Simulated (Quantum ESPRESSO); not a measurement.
**Run report: Li2SbP, band-structure run (part 1 of 2)**

- system: Li2SbP (4 atoms in the cell)
- method: Kohn-Sham DFT of a periodic cell, optB88-vdW, GBRV 1.5 PBE, no spin polarisation (Quantum ESPRESSO 7.5)

The structure was made by swapping elements on the sites of another compound; it need not be a known phase.

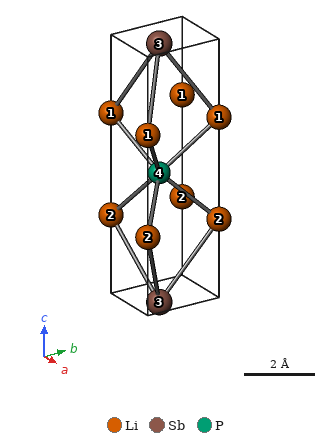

**Figure 1.** The structure as given in the input (ball-and-stick view of the cell of the calculation, seen slightly off an axis; atoms are numbered from 1 in the order of the input). An atom can appear more than once, as a periodic image.

## Input
```
&CONTROL
  calculation = 'scf'
  prefix = 'pwscf'
  outdir = './tmp'
  pseudo_dir = './pseudo'
  tprnfor = .true.
  tstress = .true.
  disk_io = 'low'
/
&SYSTEM
  ibrav = 0
  nat = 4
  ntyp = 3
  ecutwfc = 45
  ecutrho = 360
  nbnd = 20
  input_dft = 'vdw-df-obk8'
  occupations = 'smearing'
  smearing = 'fd'
  degauss = 0.00999582
/
&ELECTRONS
  conv_thr = 8d-10
  electron_maxstep = 120
  mixing_beta = 0.5
/
ATOMIC_SPECIES
Li     6.9400 li_pbe_v1.4.uspp.F.UPF
Sb   121.7600 sb_pbe_v1.4.uspp.F.UPF
P     30.9738 p_pbe_v1.5.uspp.F.UPF
CELL_PARAMETERS bohr
   5.9988142055    0.0000000000    0.0000000000
  -2.9994070933    5.1951254955    0.0000000000
   0.0000000000    0.0000000000   14.4757723730
ATOMIC_POSITIONS bohr
Li     0.0000000000    0.0000000000   10.0909795674
Li     0.0000000000    0.0000000000    4.3847928056
Sb     2.9994071359    1.7317084812    0.0000000000
P      2.9994071359    1.7317084812    7.2378861865
K_POINTS automatic
10 10 4 0 0 0
```

## File bands.in
```
&CONTROL
  calculation = 'bands'
  prefix = 'pwscf'
  outdir = './tmp'
  pseudo_dir = './pseudo'
  disk_io = 'low'
  verbosity = 'high'
/
&SYSTEM
  ibrav = 0
  nat = 4
  ntyp = 3
  ecutwfc = 45
  ecutrho = 360
  nbnd = 20
  input_dft = 'vdw-df-obk8'
  occupations = 'smearing'
  smearing = 'fd'
  degauss = 0.00999582
/
&ELECTRONS
  conv_thr = 1d-08
  electron_maxstep = 120
  mixing_beta = 0.5
  diago_full_acc = .true.
/
ATOMIC_SPECIES
Li     6.9400 li_pbe_v1.4.uspp.F.UPF
Sb   121.7600 sb_pbe_v1.4.uspp.F.UPF
P     30.9738 p_pbe_v1.5.uspp.F.UPF
CELL_PARAMETERS bohr
   5.9988142055    0.0000000000    0.0000000000
  -2.9994070933    5.1951254955    0.0000000000
   0.0000000000    0.0000000000   14.4757723730
ATOMIC_POSITIONS bohr
Li     0.0000000000    0.0000000000   10.0909795674
Li     0.0000000000    0.0000000000    4.3847928056
Sb     2.9994071359    1.7317084812    0.0000000000
P      2.9994071359    1.7317084812    7.2378861865
K_POINTS crystal
60
 0.0000000000  0.0000000000  0.0000000000 1
 0.0625000000  0.0000000000  0.0000000000 1
 0.1250000000  0.0000000000  0.0000000000 1
 0.1875000000  0.0000000000  0.0000000000 1
 0.2500000000  0.0000000000  0.0000000000 1
 0.3125000000  0.0000000000  0.0000000000 1
 0.3750000000  0.0000000000  0.0000000000 1
 0.4375000000  0.0000000000  0.0000000000 1
 0.5000000000  0.0000000000  0.0000000000 1
 0.4583333333  0.0833333333  0.0000000000 1
 0.4166666667  0.1666666667  0.0000000000 1
 0.3750000000  0.2500000000  0.0000000000 1
 0.3333333333  0.3333333333  0.0000000000 1
 0.3000000000  0.3000000000  0.0000000000 1
 0.2666666667  0.2666666667  0.0000000000 1
 0.2333333333  0.2333333333  0.0000000000 1
 0.2000000000  0.2000000000  0.0000000000 1
 0.1666666667  0.1666666667  0.0000000000 1
 0.1333333333  0.1333333333  0.0000000000 1
 0.1000000000  0.1000000000  0.0000000000 1
 0.0666666667  0.0666666667  0.0000000000 1
 0.0333333333  0.0333333333  0.0000000000 1
 0.0000000000  0.0000000000  0.0000000000 1
 0.0000000000  0.0000000000  0.1666666667 1
 0.0000000000  0.0000000000  0.3333333333 1
 0.0000000000  0.0000000000  0.5000000000 1
 0.0555555556  0.0000000000  0.5000000000 1
 0.1111111111  0.0000000000  0.5000000000 1
 0.1666666667  0.0000000000  0.5000000000 1
 0.2222222222  0.0000000000  0.5000000000 1
 0.2777777778  0.0000000000  0.5000000000 1
 0.3333333333  0.0000000000  0.5000000000 1
 0.3888888889  0.0000000000  0.5000000000 1
 0.4444444444  0.0000000000  0.5000000000 1
 0.5000000000  0.0000000000  0.5000000000 1
 0.4666666667  0.0666666667  0.5000000000 1
 0.4333333333  0.1333333333  0.5000000000 1
 0.4000000000  0.2000000000  0.5000000000 1
 0.3666666667  0.2666666667  0.5000000000 1
 0.3333333333  0.3333333333  0.5000000000 1
 0.3055555556  0.3055555556  0.5000000000 1
 0.2777777778  0.2777777778  0.5000000000 1
 0.2500000000  0.2500000000  0.5000000000 1
 0.2222222222  0.2222222222  0.5000000000 1
 0.1944444444  0.1944444444  0.5000000000 1
 0.1666666667  0.1666666667  0.5000000000 1
 0.1388888889  0.1388888889  0.5000000000 1
 0.1111111111  0.1111111111  0.5000000000 1
 0.0833333333  0.0833333333  0.5000000000 1
 0.0555555556  0.0555555556  0.5000000000 1
 0.0277777778  0.0277777778  0.5000000000 1
 0.0000000000  0.0000000000  0.5000000000 1
 0.5000000000  0.0000000000  0.5000000000 1
 0.5000000000  0.0000000000  0.3333333333 1
 0.5000000000  0.0000000000  0.1666666667 1
 0.5000000000  0.0000000000  0.0000000000 1
 0.3333333333  0.3333333333  0.0000000000 1
 0.3333333333  0.3333333333  0.1666666667 1
 0.3333333333  0.3333333333  0.3333333333 1
 0.3333333333  0.3333333333  0.5000000000 1
```

Run on 1 thread of Intel Xeon (Sapphire Rapids), 16 GiB of memory available, shared host.

Command:
```bash
OMP_NUM_THREADS=1 pw.x -in pw.in > pw.out
OMP_NUM_THREADS=1 pw.x -in bands.in > bands.out
```

## What the program printed
```
This program is part of the open-source Quantum ESPRESSO suite
     for quantum simulation of materials; please cite
         "P. Giannozzi et al., J. Phys.:Condens. Matter 21 395502 (2009);
         "P. Giannozzi et al., J. Phys.:Condens. Matter 29 465901 (2017);
         "P. Giannozzi et al., J. Chem. Phys. 152 154105 (2020);
          URL
     in publications or presentations arising from this work. More details at

     IMPORTANT: XC functional enforced from input :
     Exchange-correlation= VDW-DF-OBK8
                           (   1   4  23   0   1   0   0)
     Any further DFT definition will be discarded
     Please, verify this is what you really want

     Message from routine setup:
     using ibrav=0 with symmetry is DISCOURAGED, use correct ibrav instead

     G-vector sticks info
     --------------------
     sticks:   dense  smooth     PW     G-vecs:    dense   smooth      PW
     Sum         889     439    139                52035    18331    3029

     Using Slab Decomposition

     bravais-lattice index     =            0
     lattice parameter (alat)  =       5.9988  a.u.
     unit-cell volume          =     451.1315 (a.u.)^3
     number of atoms/cell      =            4
     number of atomic types    =            3
     number of electrons       =        26.00
     number of Kohn-Sham states=           20
     kinetic-energy cutoff     =      45.0000  Ry
     charge density cutoff     =     360.0000  Ry
     scf convergence threshold =      8.0E-10
     mixing beta               =       0.5000
     number of iterations used =            8  plain     mixing
     Exchange-correlation= VDW-DF-OBK8
                           (   1   4  23   0   1   0   0)

     celldm(1)=   5.998814  celldm(2)=   0.000000  celldm(3)=   0.000000
     celldm(4)=   0.000000  celldm(5)=   0.000000  celldm(6)=   0.000000

     crystal axes: (cart. coord. in units of alat)
               a(1) = (   1.000000   0.000000   0.000000 )
               a(2) = (  -0.500000   0.866025   0.000000 )
               a(3) = (   0.000000   0.000000   2.413106 )

     reciprocal axes: (cart. coord. in units 2 pi/alat)
               b(1) = (  1.000000  0.577350 -0.000000 )
               b(2) = (  0.000000  1.154701  0.000000 )
               b(3) = (  0.000000 -0.000000  0.414404 )

     PseudoPot. # 1 for Li read from file:
     li_pbe_v1.4.uspp.F.UPF
     Pseudo is Ultrasoft, Zval =  3.0
     Generated by new atomic code, or converted to UPF format
     Using radial grid of  751 points,  5 beta functions with:
                l(1) =   0
                l(2) =   0
                l(3) =   0
                l(4) =   1
                l(5) =   1
     Q(r) pseudized with 10 coefficients,  rinner =    1.150   1.150   1.150

     PseudoPot. # 2 for Sb read from file:
     sb_pbe_v1.4.uspp.F.UPF
     Pseudo is Ultrasoft + core correction, Zval = 15.0
     Generated by new atomic code, or converted to UPF format
     Using radial grid of  891 points,  6 beta functions with:
                l(1) =   0
                l(2) =   0
                l(3) =   1
                l(4) =   1
                l(5) =   2
                l(6) =   2
     Q(r) pseudized with  8 coefficients,  rinner =    1.350   1.350   1.350
                                                       1.350   1.350

     PseudoPot. # 3 for P  read from file:
     p_pbe_v1.5.uspp.F.UPF
     Pseudo is Ultrasoft + core correction, Zval =  5.0
     Generated by new atomic code, or converted to UPF format
     Using radial grid of  903 points,  6 beta functions with:
                l(1) =   0
                l(2) =   0
                l(3) =   1
                l(4) =   1
                l(5) =   2
                l(6) =   2
     Q(r) pseudized with  8 coefficients,  rinner =    1.300   1.300   1.300
                                                       1.300   1.300

     atomic species   valence    mass     pseudopotential
     Li                3.00     6.94000     Li( 1.00)
     Sb               15.00   121.76000     Sb( 1.00)
     P                 5.00    30.97380     P ( 1.00)

     12 Sym. Ops. (no inversion) found

   Cartesian axes

     site n.     atom                  positions (alat units)
         1        Li     tau(   1) = (   0.0000000   0.0000000   1.6821624  )
         2        Li     tau(   2) = (   0.0000000   0.0000000   0.7309433  )
         3        Sb     tau(   3) = (   0.5000000   0.2886751   0.0000000  )
         4        P      tau(   4) = (   0.5000000   0.2886751   1.2065528  )

     number of k points=    42  Fermi-Dirac smearing, width (Ry)=  0.0100
                       cart. coord. in units 2pi/alat
        k(    1) = (   0.0000000   0.0000000   0.0000000), wk =   0.0050000
        k(    2) = (   0.0000000   0.0000000   0.1036009), wk =   0.0100000
        k(    3) = (   0.0000000   0.0000000  -0.2072019), wk =   0.0050000
        k(    4) = (   0.0000000   0.1154701   0.0000000), wk =   0.0300000
        k(    5) = (   0.0000000   0.1154701   0.1036009), wk =   0.0600000
        k(    6) = (   0.0000000   0.1154701  -0.2072019), wk =   0.0300000
        k(    7) = (   0.0000000   0.2309401   0.0000000), wk =   0.0300000
        k(    8) = (   0.0000000   0.2309401   0.1036009), wk =   0.0600000
        k(    9) = (   0.0000000   0.2309401  -0.2072019), wk =   0.0300000
        k(   10) = (   0.0000000   0.3464102   0.0000000), wk =   0.0300000
        k(   11) = (   0.0000000   0.3464102   0.1036009), wk =   0.0600000
        k(   12) = (   0.0000000   0.3464102  -0.2072019), wk =   0.0300000
        k(   13) = (   0.0000000   0.4618802   0.0000000), wk =   0.0300000
        k(   14) = (   0.0000000   0.4618802   0.1036009), wk =   0.0600000
        k(   15) = (   0.0000000   0.4618802  -0.2072019), wk =   0.0300000
        k(   16) = (   0.0000000  -0.5773503   0.0000000), wk =   0.0150000
        k(   17) = (   0.0000000  -0.5773503   0.1036009), wk =   0.0300000
        k(   18) = (   0.0000000  -0.5773503  -0.2072019), wk =   0.0150000
        k(   19) = (   0.1000000   0.1732051   0.0000000), wk =   0.0300000
        k(   20) = (   0.1000000   0.1732051   0.1036009), wk =   0.0600000
        k(   21) = (   0.1000000   0.1732051  -0.2072019), wk =   0.0300000
        k(   22) = (   0.1000000   0.2886751   0.0000000), wk =   0.0600000
        k(   23) = (   0.1000000   0.2886751   0.1036009), wk =   0.1200000
        k(   24) = (   0.1000000   0.2886751  -0.2072019), wk =   0.0600000
        k(   25) = (   0.1000000   0.4041452   0.0000000), wk =   0.0600000
        k(   26) = (   0.1000000   0.4041452   0.1036009), wk =   0.1200000
        k(   27) = (   0.1000000   0.4041452  -0.2072019), wk =   0.0600000
        k(   28) = (   0.1000000   0.5196152   0.0000000), wk =   0.0600000
        k(   29) = (   0.1000000   0.5196152   0.1036009), wk =   0.1200000
        k(   30) = (   0.1000000   0.5196152  -0.2072019), wk =   0.0600000
        k(   31) = (   0.2000000   0.3464102   0.0000000), wk =   0.0300000
        k(   32) = (   0.2000000   0.3464102   0.1036009), wk =   0.0600000
        k(   33) = (   0.2000000   0.3464102  -0.2072019), wk =   0.0300000
        k(   34) = (   0.2000000   0.4618802   0.0000000), wk =   0.0600000
        k(   35) = (   0.2000000   0.4618802   0.1036009), wk =   0.1200000
        k(   36) = (   0.2000000   0.4618802  -0.2072019), wk =   0.0600000
        k(   37) = (   0.2000000   0.5773503   0.0000000), wk =   0.0300000
        k(   38) = (   0.2000000   0.5773503   0.1036009), wk =   0.0600000
        k(   39) = (   0.2000000   0.5773503  -0.2072019), wk =   0.0300000
        k(   40) = (   0.3000000   0.5196152   0.0000000), wk =   0.0300000
        k(   41) = (   0.3000000   0.5196152   0.1036009), wk =   0.0600000
        k(   42) = (   0.3000000   0.5196152  -0.2072019), wk =   0.0300000

     Dense  grid:    52035 G-vectors     FFT dimensions: (  40,  40,  90)

     Smooth grid:    18331 G-vectors     FFT dimensions: (  25,  25,  64)

     Check: negative core charge=   -0.000002

     Initial potential from superposition of free atoms

     starting charge      24.0983, renormalised to      26.0000

     %%%%%%%%%%%%%%%%%%%%%%%%%%%%%%%%%%%%%%%%%%%%%%%%%%%%%%%%%%%%%%%%%%%%%%%%
     %                                                                      %
     % You are using vdW-DF, which was implemented by the Thonhauser group. %
     % Please cite the following two papers that made this development      %
     % possible and the two reviews that describe the various versions:     %
     %                                                                      %
     %   T. Thonhauser et al., PRL 115, 136402 (2015).                      %
     %   T. Thonhauser et al., PRB 76, 125112 (2007).                       %
     %   K. Berland et al., Rep. Prog. Phys. 78, 066501 (2015).             %
     %   D.C. Langreth et al., J. Phys.: Condens. Matter 21, 084203 (2009). %
     %                                                                      %
     % If you are calculating stress with vdW-DF, please also cite:         %
     %                                                                      %
     %   R. Sabatini et al., J. Phys.: Condens. Matter 24, 424209 (2012).   %
     %                                                                      %
     %%%%%%%%%%%%%%%%%%%%%%%%%%%%%%%%%%%%%%%%%%%%%%%%%%%%%%%%%%%%%%%%%%%%%%%%

     %%%%%%%%%%%%%%%%%%%%%%%%%%%%%%%%%%%%%%%%%%%%%%%%%%%%%%%%%%%%%%%%%%%%%%%%
     %                                                                      %
     %  vdW-DF NEWS:                                                        %
     %                                                                      %
     %  * vdW-DF3 is now available. DOI: 10.1021/acs.jctc.0c00471           %
     %    use with input_dft = 'vdW-DF3-opt1' or 'vdW-DF3-opt2'             %
     %                                                                      %
     %  * Unscreened and range-separated hybrid vdW-DF-cx functionals       %
     %    DOI: 10.1063/1.4986522 and 10.1088/1361-648X/ac2ad2               %
     %    use with input_dft = 'vdW-DF-cx0'    and 'vdW-DF-ahcx'            %
     %  * Unscreened and range-separated hybrid vdW-DF2-b86r functionals    %
     %    DOI: 10.1063/1.4986522 and DOI: 10.1103/PhysRevX.12.041003        %
     %    use with input_dft = 'vdW-DF2-br0' and 'vdW-DF2-ahbr'             %
     %                                                                      %
     %%%%%%%%%%%%%%%%%%%%%%%%%%%%%%%%%%%%%%%%%%%%%%%%%%%%%%%%%%%%%%%%%%%%%%%%

     Starting wfcs are   23 randomized atomic wfcs

     Self-consistent Calculation

     iteration #  1     ecut=    45.00 Ry     beta= 0.50
     Davidson diagonalization with overlap
     ethr =  1.00E-02,  avg # of iterations =  5.8

     total energy              =    -228.62071489 Ry
     estimated scf accuracy    <       3.23840934 Ry

     iteration #  2     ecut=    45.00 Ry     beta= 0.50
     Davidson diagonalization with overlap
     ethr =  1.00E-02,  avg # of iterations =  3.7

     total energy              =    -228.18976405 Ry
     estimated scf accuracy    <      16.37038380 Ry

     iteration #  3     ecut=    45.00 Ry     beta= 0.50
     Davidson diagonalization with overlap
     ethr =  1.00E-02,  avg # of iterations =  2.0

     total energy              =    -230.07831266 Ry
     estimated scf accuracy    <       0.10273212 Ry

     iteration #  4     ecut=    45.00 Ry     beta= 0.50
     Davidson diagonalization with overlap
     ethr =  3.95E-04,  avg # of iterations =  8.0

     total energy              =    -230.09046855 Ry
     estimated scf accuracy    <       0.00381413 Ry

     iteration #  5     ecut=    45.00 Ry     beta= 0.50
     Davidson diagonalization with overlap
     ethr =  1.47E-05,  avg # of iterations =  6.7

     total energy              =    -230.09120158 Ry
     estimated scf accuracy    <       0.00041156 Ry
```

Run time: the optB88-vdW band structure behind this (4 atoms in its input) needed 5.1 min of wall time on one thread of Intel Xeon Platinum 8488C (Sapphire Rapids). The machine was shared with other jobs, which can slow a run.
